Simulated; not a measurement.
# What KCaF3 (Pm-3m) distorts into

Which phase does KCaF3 (Pm-3m) fall into along its unstable mode, and how much energy does it gain?

Method: DFT PBEsol, scalar-relativistic, plane waves, PAW; PAW set soft_1.

## Step 1: Set-up

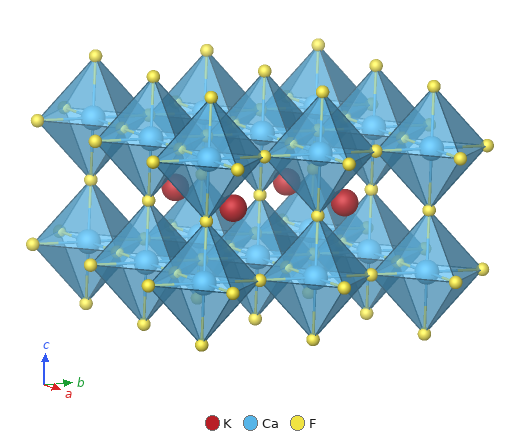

The starting structure, seen slightly off an axis (potassium red, calcium blue, fluorine yellow). 2×2×1 cells are drawn. Some periodic images of atoms are drawn too.

Coordinates:

```cif
data_structure
_symmetry_space_group_name_H-M 'Pm-3m'
_symmetry_Int_Tables_number 221
_cell_length_a 4.4070
_cell_length_b 4.4070
_cell_length_c 4.4070
_cell_angle_alpha 90.000
_cell_angle_beta 90.000
_cell_angle_gamma 90.000
_cell_volume 85.59
loop_
_atom_site_label
_atom_site_type_symbol
_atom_site_symmetry_multiplicity
_atom_site_Wyckoff_symbol
_atom_site_fract_x
_atom_site_fract_y
_atom_site_fract_z
_atom_site_occupancy
K1 K 1 b 0.50000 0.50000 0.50000 1
Ca1 Ca 1 a 0.00000 0.00000 0.00000 1
F1 F 3 d 0.00000 0.50000 0.00000 1
```

## Step 2: Phonons on a q mesh

The cell comes from relaxations at this level that are not shown. Stability and thermal properties need the whole zone. Linear response on a 4×4×4 q mesh gives force constants as far as a supercell of that size would, and the tensors from the zone-centre run are typed in so that the long-range dipole term is interpolated apart.

Input file input.yaml:

```yaml
crystal:
  lattice:
    - [4.4069609864, 0.0, 0.0]
    - [0.0, 4.4069609864, 0.0]
    - [0.0, 0.0, 4.4069609864]
  atoms:
    - { symbol: K, position: [0.5, 0.5, 0.5] }
    - { symbol: Ca, position: [0.0, 0.0, 0.0] }
    - { symbol: F, position: [0.0, 0.5, 0.0] }
    - { symbol: F, position: [0.0, 0.0, 0.5] }
    - { symbol: F, position: [0.5, 0.0, 0.0] }
kpoints:
  mp_grid: { grid: [8, 8, 8] }
hamiltonian:
  xc: pbesol
  pseudopotentials: { kind: paw, paw: { folder: soft_1 }, xc_functional: pbe }
scf:
  occupations: { method: fixed }
output:
  eigenvalues: true
phonons:
  method: dfpt
  qmesh: [4, 4, 4]
  temperatures: { t_max: 1000, t_step: 50 }
  qpath:
    path:
      - [[0.0, 0.0, 0.0], [0.0, 0.5, 0.0], [0.5, 0.5, 0.0], [0.0, 0.0, 0.0], [0.5, 0.5, 0.5], [0.0, 0.5, 0.0]]
      - [[0.5, 0.5, 0.5], [0.5, 0.5, 0.0]]
    npoints: 10
  non_analytic_term:
    high_frequency_dielectric_tensor: [[2.0829, 0.0, 0.0], [0.0, 2.0829, 0.0], [0.0, 0.0, 2.0829]]
    born_effective_charges:
      - { species: K, tensor: [[1.1857, 0.0, 0.0], [0.0, 1.1857, 0.0], [0.0, 0.0, 1.1857]] }
      - { species: Ca, tensor: [[2.3294, 0.0, 0.0], [0.0, 2.3294, 0.0], [0.0, 0.0, 2.3294]] }
      - { species: F, tensor: [[-0.9114, 0.0, 0.0], [0.0, -1.6924, 0.0], [0.0, 0.0, -0.9114]] }
      - { species: F, tensor: [[-0.9114, 0.0, 0.0], [0.0, -0.9114, 0.0], [0.0, 0.0, -1.6924]] }
      - { species: F, tensor: [[-1.6924, 0.0, 0.0], [0.0, -0.9114, 0.0], [0.0, 0.0, -0.9114]] }
    source: "zone-centre run at this cell"
```

On the command line:

```bash
$ dft run input.yaml --threads 4 --pin off --max-ram 10240MiB --backend cpu --events-out ev --progress --plain --runs-dir out
```

Numbers of over 12 decimals in the logs are rounded to 6 here.

Log:

```text
Engine: dft, aarch64-unknown-linux-gnu
Pseudopotentials: kind: paw
Pseudopotential: K, paw, valence charge 9, recommended cutoff 420 eV (normal), soft_1/K.paw
Pseudopotential: Ca, paw, valence charge 10, recommended cutoff 420 eV (normal), soft_1/Ca.paw
Pseudopotential: F, paw, valence charge 7, recommended cutoff 420 eV (normal), soft_1/F.paw
Functional definition: PBEsol
  exchange = pbesol_x
  correlation = pbesol_c
Crystal: 5 atoms, lattice volume = 85.589 Å³
Basis set: ecut = 420 eV, 1743 PW (Γ), exchange–correlation on 60×60×60 points (8 copies of the dense FFT grid, shifted against one another)
Bands: 25, of which v1, the nominal top of the filled ones, is band 20 counted from 1 (19 counted from 0)
Symmetry: 48 space group operations
k-points: 35 of 512
Non-local potential: K, projectors of the file, l = 0: 3, l = 1: 2, l = 2: 2
Non-local potential: Ca, projectors of the file, l = 0: 3, l = 1: 2, l = 2: 2
Non-local potential: F, projectors of the file, l = 0: 2, l = 1: 2, l = 2: 1
PAW form: soft (Blöchl's): semilocal exchange-correlation on the pseudo side does not see the compensation charge
PAW frozen core: K, regenerated for the run's functional, and the local potential with it (the file was generated under x = pbe(κ = 0.804, μ = 0.219515), c = pbe(β = 0.066725))
PAW frozen core: Ca, regenerated for the run's functional, and the local potential with it (the file was generated under x = pbe(κ = 0.804, μ = 0.219515), c = pbe(β = 0.066725))
PAW frozen core: F, regenerated for the run's functional, and the local potential with it (the file was generated under x = pbe(κ = 0.804, μ = 0.219515), c = pbe(β = 0.066725))
PAW one-centre angular grid: K, 110 points (default); XC on 64 Gauss nodes
PAW one-centre angular grid: Ca, 110 points (default); XC on 64 Gauss nodes
PAW one-centre angular grid: F, 110 points (default); XC on 64 Gauss nodes
Initial density: superposition of atomic densities (chi_scale 0.1, normalization cell, long waves kept (reshape's long-wave potential 0.01 eV rms))
Initial wavefunctions: pseudopotential atomic-orbital guess
Functional: x = pbesol(κ = 0.804, μ = 0.123457), c = pbesol(β = 0.046)
SCF iter   1: F=—  HF=-5726.667329 eV  |F-HF|=—  |Δ(HF+E_count)|=         —  Δρ=1.82e-1  dr2=2.59e1  ethr=3.10e-3  ⟨swp⟩=6.4  Hψ=4205  notcnv=0  defer=68
preconditioner: auto → Resta (q_TF=auto, 2.403 Å⁻¹)  ε∞=3.5  [insulator: Δε(μ)=3.283 eV  Ē_g=15.368 eV  n_scr=18 (ndim 8)  ℏωp=24.1 eV  f_vac=0.000  ε∞_Penn≈3.5]
SCF iter   2: F=—  HF=-5720.755091 eV  |F-HF|=—  |Δ(HF+E_count)|=    5.91e0  Δρ=8.07e-2  dr2=3.31e0  ethr=3.10e-3  ⟨swp⟩=5.1  Hψ=2720  notcnv=0  defer=73
SCF iter   3: F=—  HF=-5719.978610 eV  |F-HF|=—  |Δ(HF+E_count)|=   7.76e-1  Δρ=2.10e-2  dr2=4.96e-1  ethr=3.10e-3  ⟨swp⟩=2.0  Hψ=1895  notcnv=0  defer=46
SCF iter   4: F=—  HF=-5719.878213 eV  |F-HF|=—  |Δ(HF+E_count)|=   1.00e-1  Δρ=6.59e-3  dr2=4.30e-2  ethr=1.24e-3  ⟨swp⟩=3.1  Hψ=1766  notcnv=0  defer=81
SCF iter   5: F=—  HF=-5719.881655 eV  |F-HF|=—  |Δ(HF+E_count)|=   3.44e-3  Δρ=1.28e-3  dr2=1.23e-3  ethr=1.08e-4  ⟨swp⟩=3.9  Hψ=1783  notcnv=0  defer=99
SCF iter   6: F=—  HF=-5719.882778 eV  |F-HF|=—  |Δ(HF+E_count)|=   1.12e-3  Δρ=3.81e-4  dr2=1.55e-4  ethr=3.08e-6  ⟨swp⟩=3.0  Hψ=1570  notcnv=0  defer=100
SCF iter   7: F=—  HF=-5719.882923 eV  |F-HF|=—  |Δ(HF+E_count)|=   1.45e-4  Δρ=6.39e-5  dr2=7.02e-6  ethr=3.87e-7  ⟨swp⟩=2.3  Hψ=1495  notcnv=0  defer=96
SCF iter   8: F=—  HF=-5719.882931 eV  |F-HF|=—  |Δ(HF+E_count)|=   8.39e-6  Δρ=2.40e-5  dr2=5.54e-7  ethr=1.75e-8  ⟨swp⟩=2.1  Hψ=1306  notcnv=0  defer=84
SCF iter   9: F=—  HF=-5719.882933 eV  |F-HF|=—  |Δ(HF+E_count)|=   1.50e-6  Δρ=3.44e-6  dr2=1.37e-8  ethr=1.39e-9  ⟨swp⟩=2.3  Hψ=1423  notcnv=0  defer=75
SCF iter  10: F=—  HF=-5719.882933 eV  |F-HF|=—  |Δ(HF+E_count)|=   3.78e-9  Δρ=5.71e-7  dr2=2.01e-10  ethr=3.42e-11  ⟨swp⟩=2.1  Hψ=1404  notcnv=0  defer=75
SCF iter  11: F=-5719.882933 eV  HF=-5719.882933 eV  |F-HF|=1.64e-11  |Δ(HF+E_count)|=  1.65e-10  Δρ=8.22e-8  dr2=5.50e-12  ethr=1.00e-12  ⟨swp⟩=11.7  Hψ=6868  notcnv=0
SCF 1 converged in 11 iterations: F = -5719.882933 eV  dr2 = 5.50e-12
  greatest PAW one-centre occupation: 0.996 electrons in one spin orbital (limit 2), on the Ca atom at site 1 (counted from 0), in its partial waves of l = 0
NSCF: frozen V_eff on 35 k-points
NSCF: frozen V_eff on 125 k-points
DFPT response loops at q = (0, 0, 0) (fractional): preconditioner auto → none (the input reference at scf.mixing.eps_inf says where Resta's filter doesn't serve); β = 0.50; Broyden in place of MSR1
NSCF: frozen V_eff on 400 k-points
DFPT response loops at q = (0, 0, 0.25) (fractional): mixed as the last ones told, above
NSCF: frozen V_eff on 250 k-points
DFPT response loops at q = (0, 0, -0.5) (fractional): preconditioner auto → Resta (q_TF=auto, 2.403 Å⁻¹)  ε∞=3.1 (no band partly filled); β = 1.00, the filter's whole step (`scf.mixing.beta` (0.50) is not read by the response loops at its default; to damp them type it under 1.00, their step now; it binds the ground state too); Broyden in place of MSR1
NSCF: frozen V_eff on 640 k-points
DFPT response loops at q = (0, 0.25, 0.25) (fractional): preconditioner auto → none (the input reference at scf.mixing.eps_inf says where Resta's filter doesn't serve); β = 0.50; Broyden in place of MSR1
NSCF: frozen V_eff on 400 k-points
DFPT response loops at q = (0, 0.25, -0.5) (fractional): preconditioner auto → Resta (q_TF=auto, 2.403 Å⁻¹)  ε∞=3.1 (no band partly filled); β = 1.00, the filter's whole step (`scf.mixing.beta` (0.50) is not read by the response loops at its default; to damp them type it under 1.00, their step now; it binds the ground state too); Broyden in place of MSR1
NSCF: frozen V_eff on 250 k-points
DFPT response loops at q = (0, -0.5, -0.5) (fractional): preconditioner auto → none (the input reference at scf.mixing.eps_inf says where Resta's filter doesn't serve); β = 0.50; Broyden in place of MSR1
NSCF: frozen V_eff on 1024 k-points
DFPT response loops at q = (0.25, 0.25, 0.25) (fractional): mixed as the last ones told, above
NSCF: frozen V_eff on 640 k-points
DFPT response loops at q = (0.25, 0.25, -0.5) (fractional): mixed as the last ones told, above
NSCF: frozen V_eff on 400 k-points
DFPT response loops at q = (0.25, -0.5, -0.5) (fractional): mixed as the last ones told, above
NSCF: frozen V_eff on 250 k-points
DFPT response loops at q = (-0.5, -0.5, -0.5) (fractional): mixed as the last ones told, above
SCF converged after 11 iterations
Free energy (F): -5719.882933 eV
Harris-Foulkes:  -5719.882933 eV  (|F-HF|=1.64e-11)
Internal energy: -5719.882933 eV  (E = F + TS)
E sigma→0 (E₀):  -5719.882933 eV
Fermi energy:    1.423916 eV
--- Per-component energies (eV) ---
  E_band       = -350.270959
  E_kinetic    = 1103.340892
  E_local      = -3196.046423  (includes V_loc(G=0)·N_el)
  E_nonlocal   = 367.025000
  E_hartree    = 1156.988376
  E_xc         = -490.258991
  E_vxc        = -618.862908  (∫ρ·V_xc dr)
  E_paw        = -2199.687867  (= ΣΔE_a)
  E_vpaw       = -319.706325  (= ΣTr[D̂ρ^β])
  E_aug_tail   = 0.002063  (compensation charges beyond the density's cutoff)
  E_ewald      = -2461.599992
  E_core_change = 0.354008  (= ΣΔE_core)
  E_smearing   = -0.000000  (= −TS)
  E_closure    = -0.000000  (closes the sum)
  Σ components = -5719.882933   (vs F -5719.882933, Δ=0.00e0)
--- Band table (eV; the first three rows and the last of 35) ---
  k-point 0: bands = [... 16 lower, 1.0102, 1.2757, 1.2757, 1.2757, 7.6805, 10.4088, 10.4088, 10.4088, ... 1 higher]
  k-point 1: bands = [... 16 lower, 0.9899, 1.1175, 1.2618, 1.2618, 7.8914, 10.4578, 10.5179, 10.5179, ... 1 higher]
  k-point 2: bands = [... 16 lower, 0.9094, 0.9406, 1.2337, 1.2337, 8.4583, 10.5878, 10.8021, 10.8021, ... 1 higher]
  k-point 34: bands = [... 16 lower, 0.0638, 1.4239, 1.4239, 1.4239, 11.2484, 11.2484, 11.2484, 11.7269, ... 1 higher]
--- Phonons (Γ-DFPT): 4 representative perturbations + reference (Σ response iterations 12) ---
  ASR residual: 8.750e-4 → 0.000e0 eV/Å²; symmetrization residual: 3.369e-6 eV/Å²
  ASR residual per site (eV/Å²): 9.91e-6 2.48e-4 8.75e-4 8.75e-4 8.75e-4
  Γ frequencies (cm⁻¹): -49.39 -49.39 -49.39 0.00 0.00 0.00 55.48 55.48 55.48 181.35 181.35 181.35 421.48 421.48 421.48
--- Phonons (arbitrary-q DFPT): 10 irreducible q on the 4×4×4 mesh ---
  q = [0.0000, 0.0000, 0.0000] (star 1, of the zone-centre solve; hermiticity 7.23e-7, symmetrization 4.96e-13): -49.39 -49.39 -49.39 0.00 0.00 0.00 55.48 55.48 55.48 181.35 181.35 181.35 421.48 421.48 421.48
  q = [0.0000, 0.0000, 0.2500] (star 6, 9 solved perturbations in 1560 linear systems a pass and spin channel, the states on 200 of 512 k-point pairs; hermiticity 5.03e-7, symmetrization 1.13e-13): -42.83 -42.83 29.55 29.55 67.63 78.45 78.45 89.96 135.57 171.41 171.41 269.54 421.24 421.24 490.22
  q = [0.0000, 0.0000, -0.5000] (star 3, 9 solved perturbations in 975 linear systems a pass and spin channel, the states on 125 of 512 k-point pairs; hermiticity 5.65e-7, symmetrization 2.90e-13): -32.84 -32.84 27.24 27.24 77.66 109.94 109.94 110.57 147.69 154.48 154.48 348.49 421.00 421.00 448.67
  q = [0.0000, 0.2500, 0.2500] (star 12, 9 solved perturbations in 2460 linear systems a pass and spin channel, the states on 320 of 512 k-point pairs; hermiticity 4.41e-7, symmetrization 7.20e-14): -58.47 -32.18 -31.57 49.12 62.81 79.91 98.14 114.86 153.04 162.11 243.63 265.75 409.06 421.00 493.92
  q = [0.0000, 0.2500, -0.5000] (star 12, 15 solved perturbations on 200 of 512 k-point pairs; hermiticity 5.66e-7, symmetrization 1.54e-14): -69.07 -33.60 -6.95 15.13 65.40 104.86 111.34 124.16 146.11 179.92 240.63 334.27 398.52 420.76 473.33
  q = [0.0000, -0.5000, -0.5000] (star 3, 9 solved perturbations in 975 linear systems a pass and spin channel, the states on 125 of 512 k-point pairs; hermiticity 4.18e-7, symmetrization 4.63e-14): -95.79 -52.31 -52.31 35.20 98.23 98.23 128.50 128.50 130.35 203.02 319.45 319.45 383.57 420.52 470.01
  q = [0.2500, 0.2500, 0.2500] (star 8, 4 solved perturbations in 1376 linear systems a pass and spin channel, the states on 512 of 512 k-point pairs; hermiticity 3.26e-7, symmetrization 2.45e-13): -55.38 -52.41 -52.41 24.92 24.92 61.10 144.35 144.35 157.74 235.34 235.34 261.92 408.80 408.80 499.07
  q = [0.2500, 0.2500, -0.5000] (star 12, 9 solved perturbations in 2460 linear systems a pass and spin channel, the states on 320 of 512 k-point pairs; hermiticity 3.50e-7, symmetrization 1.81e-13): -72.51 -63.92 -40.88 -29.86 17.76 50.19 148.43 169.95 181.91 223.74 240.26 323.35 394.54 408.54 487.48
  q = [0.2500, -0.5000, -0.5000] (star 6, 9 solved perturbations in 1560 linear systems a pass and spin channel, the states on 200 of 512 k-point pairs; hermiticity 3.40e-7, symmetrization 5.96e-14): -96.42 -68.70 -68.70 -7.20 -7.20 15.87 174.28 174.28 199.63 221.51 311.60 311.60 383.43 402.37 485.47
  q = [-0.5000, -0.5000, -0.5000] (star 1, 4 solved perturbations in 350 linear systems a pass and spin channel, the states on 125 of 512 k-point pairs; hermiticity 5.34e-7, symmetrization 3.28e-13): -97.05 -97.05 -97.05 -30.19 -30.19 -30.19 196.69 196.69 196.69 302.76 302.76 302.76 383.29 383.29 486.25
  sum rule: each row above includes the acoustic sum rule's correction from the zone centre's row sums; it moved no ω² by more than (3.54 cm⁻¹)²
  mesh force constants: q→R imaginary residual 8.38e-19; ASR residual 8.750e-4 → 0.000e0 eV/Å²; symmetrization residual 8.882e-15 eV/Å²
  interpolated dispersion: 63 rows × 15 modes
  density of states and harmonic sums: on the 16×16×16 q-mesh, interpolated from the force constants of a 4×4×4 supercell (with the dipole–dipole term of supplied tensors)
  largest difference from the sums on the solved wave vectors: F 1.50e-2 eV, S 2.55e-5 and C_V 1.04e-5 eV/K
  zero-point energy: 0.161539 eV/cell   skipped modes (ω ≤ 0): 532, of them read as no rigid motion or as one in doubt: 529 (3.206e0 modes/cell left out, lowest -97.05 cm⁻¹)   left out of the sums: 2.14e-1 of the cell's modes: C_V's classical limit lies that fraction below 3 k_B per atom; for a crystal, a wire or a layer, F and S can be off by more, and a phonons.interpolated_qmesh denser along its periods is the remedy for the sampling
```

The job ended after 12 min (4 threads of Arm Neoverse V1, shared host; peak memory 2.5 GiB; 47 min of CPU time).

This step gave:

```
gap on the k-mesh                                       : 6.257 eV
volume per atom                                         : 17.12 Å³
sum-rule residual before enforcement                    : 8.75e-4 eV/Å²
lowest frequency on the path                            : -97.05 cm⁻¹
point group                                             : m-3m
highest frequency on the path or at a solved wavevector : 511.1 cm⁻¹
highest optical mode at the zone centre (no LO-TO term) : 421.5 cm⁻¹
lowest optical zone-centre mode                         : -49.39 cm⁻¹
lowest mode on the q mesh (acoustic modes at Γ apart)   : -97.05 cm⁻¹
```

Frequencies (cm⁻¹) solved at each irreducible wavevector; negative means imaginary. Frequencies by wavevector, by row:

```tsv
q in reciprocal lattice units	star	mode 1	mode 2	mode 3	mode 4	mode 13	mode 14	mode 15
0 0 0	1	-49.4	-49.4	-49.4	0	421.5	421.5	421.5
0 0 0.25	6	-42.8	-42.8	29.6	29.6	421.2	421.2	490.2
0 0 -0.5	3	-32.8	-32.8	27.2	27.2	421	421	448.7
0 0.25 0.25	12	-58.5	-32.2	-31.6	49.1	409.1	421	493.9
0 0.25 -0.5	12	-69.1	-33.6	-7	15.1	398.5	420.8	473.3
0 -0.5 -0.5	3	-95.8	-52.3	-52.3	35.2	383.6	420.5	470
0.25 0.25 0.25	8	-55.4	-52.4	-52.4	24.9	408.8	408.8	499.1
0.25 0.25 -0.5	12	-72.5	-63.9	-40.9	-29.9	394.5	408.5	487.5
0.25 -0.5 -0.5	6	-96.4	-68.7	-68.7	-7.2	383.4	402.4	485.5
-0.5 -0.5 -0.5	1	-97	-97	-97	-30.2	383.3	383.3	486.2
```

Interpolated from a 4×4×4 q mesh, with the LO-TO term (at Γ the limit along the path; where Γ stands inside the path, tables give the limit on arrival). Phonon branches along the path, in cm⁻¹:

```tsv
point	branch 1	branch 2	branch 3	branch 4	branch 12	branch 13	branch 14	branch 15
Γ	-49	-49	0	0	219	422	422	511
X	-33	-33	27	27	348	421	421	449
M	-96	-52	-52	35	319	384	420	470
Γ	-49	-49	0	0	219	422	422	511
R	-97	-97	-97	-30	303	383	383	486
X	-33	-33	27	27	348	421	421	449
jump to R	-97	-97	-97	-30	303	383	383	486
M	-96	-52	-52	35	319	384	420	470
```

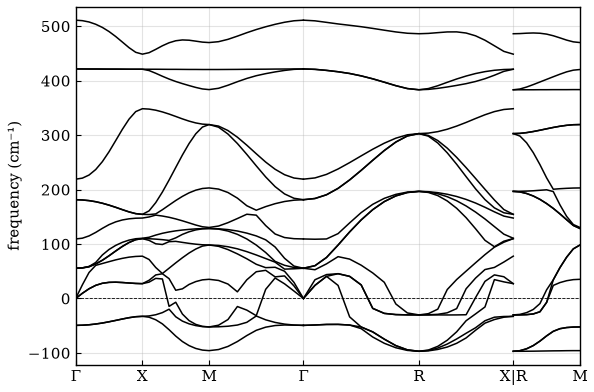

Phonon branches along the path.

Symmetry leaves 10 wavevectors to solve. The lowest mode among them, the acoustic zeros apart, lies at q = (-0.5, -0.5, -0.5) and is imaginary, 97.0i cm⁻¹, so the energy falls along it.

## Step 3: The mode frozen in, largest atomic shift 0 Å

The mode followed lies at q = (0, -0.5, -0.5) with frequency 95.8i cm⁻¹, one of the unstable modes though not the softest. At small amplitude the distorted cell has space group no. 127 by a symmetry search on the positions. The undistorted cell that holds it gives the zero of energy on the same k mesh.

System of this step: KCaF3. It takes space group Pm-3m (No. 221, cubic). The conventional cell has a = 4.407 Å, b = 4.407 Å, c = 4.407 Å, α = 90.00°, β = 90.00°, γ = 90.00°. K has 12 F at 3.12 Å nearest. Nearest to Ca lie 6 F at 2.20 Å. Nearest to F lie 2 Ca at 2.20 Å and 4 K at 3.12 Å. Nearest to F lie 2 Ca at 2.20 Å and 4 K at 3.12 Å. Farther neighbours and most contacts between anions are not listed.

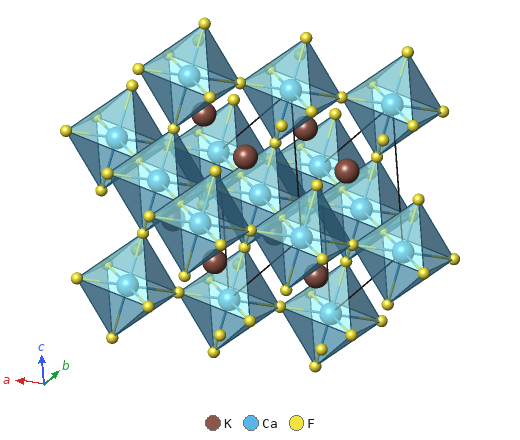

The cell of this step (potassium brown, calcium blue, fluorine yellow). 2×1×1 cells are drawn. Some periodic images of atoms are drawn too.

Input file input.yaml:

```yaml
crystal:
  lattice:
    - [-4.4069609864, 0.0, 0.0]
    - [0.0, -4.4069609864, -4.4069609864]
    - [0.0, -4.4069609864, 4.4069609864]
  atoms:
    - { symbol: K, position: [0.5, 0.0, 0.5] }
    - { symbol: K, position: [0.5, 0.5, 0.0] }
    - { symbol: Ca, position: [0.0, 0.5, 0.5] }
    - { symbol: Ca, position: [0.0, 0.0, 0.0] }
    - { symbol: F, position: [0.0, 0.25, 0.25] }
    - { symbol: F, position: [0.0, 0.75, 0.75] }
    - { symbol: F, position: [0.0, 0.25, 0.75] }
    - { symbol: F, position: [0.0, 0.75, 0.25] }
    - { symbol: F, position: [0.5, 0.5, 0.5] }
    - { symbol: F, position: [0.5, 0.0, 0.0] }
kpoints:
  mp_grid: { grid: [6, 4, 4] }
hamiltonian:
  xc: pbesol
  pseudopotentials: { kind: paw, paw: { folder: soft_1 }, xc_functional: pbe }
scf:
  occupations: { method: gaussian, width: 0.02 }
output:
  forces: true
  stress: true
  eigenvalues: true
```

Log:

```text
[...]
Crystal: 10 atoms, lattice volume = 171.178 Å³
Basis set: ecut = 420 eV, 3395 PW (Γ), exchange–correlation on 60×90×90 points (8 copies of the dense FFT grid, shifted against one another)
Bands: 50, of which v1, the nominal top of the filled ones, is band 40 counted from 1 (39 counted from 0)
Symmetry: 32 space group operations
[...]
k-points: 24 of 96
[...]
k-point 0: bands = [... 36 lower, 1.2757, 1.2757, 1.2757, 1.4130, 7.6806, 10.4087, 10.4087, 10.4087, ... 5 higher]
  k-point 1: bands = [... 36 lower, 1.0690, 1.1646, 1.2453, 1.3375, 8.0926, 10.3188, 10.5078, 10.6172, ... 5 higher]
  k-point 2: bands = [... 36 lower, 1.1624, 1.1624, 1.1795, 1.1795, 9.1221, 9.1221, 10.7412, 10.7412, ... 5 higher]
  k-point 23: bands = [... 36 lower, 0.9991, 0.9991, 1.4130, 1.4130, 10.8075, 10.8075, 11.0575, 11.0575, ... 5 higher]
[key lines of the parts left out:]
SCF converged after 10 iterations
Free energy (F): -11439.765662 eV
Fermi energy:    4.552285 eV
P = ⅓ Tr σ = -0.0021 GPa (-0.021 kbar)
```

It took 5.2 s on 4 threads; peak memory 0.56 GiB; 20 s of CPU time.

Numbers from this step:

| Item | Value |
| --- | --- |
| pressure | -0.002135 GPa |
| energy from the undistorted cell | 0 meV/atom |

At this level the gap is 6.26 eV on the k-mesh of the self-consistent run, which can miss the band edges.

(Continued in part 2 of 2.)

[Logs are printed without paths, hosts, clocks, repeated set-up lines and the standing remarks that a program may print on its own settings, such as how far it seeks lower states.]

[Hosts, paths, dates, database ids (printed as entryN), source tags and the programs' standing remarks are cut or masked in the printed files.]
